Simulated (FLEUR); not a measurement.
# Does CrIr₃ want to be a ferromagnet?

CrIr₃ in the cubic space group Pm3̄m; a = 3.814 Å. The total spin moment was held at a series of values (the cell holds 4 atoms), computed with PBEsol in FLEUR (8 × 8 × 8 k-points). Energies count from the state without a moment.

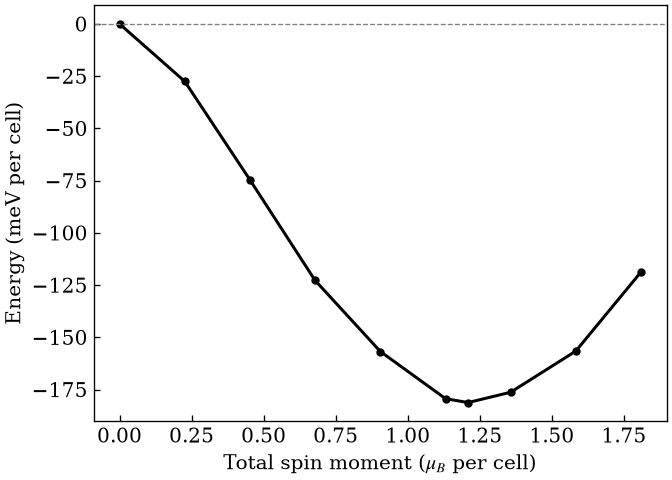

The energy falls as soon as a moment forms, so the state without spin is unstable, as by Stoner's criterion. A run with a free moment settles at 1.21 μB per cell. The lowest point of the curve is 181 meV below the state without spin. Antiferromagnetic orders need runs of their own, so this doesn't tell whether one of them lies lower. The cell is a computed one from the Materials Project, not a measured one.

Wall times in the study that this comes from, which may hold more runs than are used here (FLEUR, SCF, CrIr3, 4 atoms, k-mesh 8×8×8), all on 4 MPI ranks of Intel Xeon 6975P-C (Granite Rapids), shared host:

| level | runs | wall time |
| --- | --- | --- |
| PBEsol, LAPW, spin-polarised | 9 | 28 to 49 s each |
| PBEsol, LAPW | 1 | 24 s |
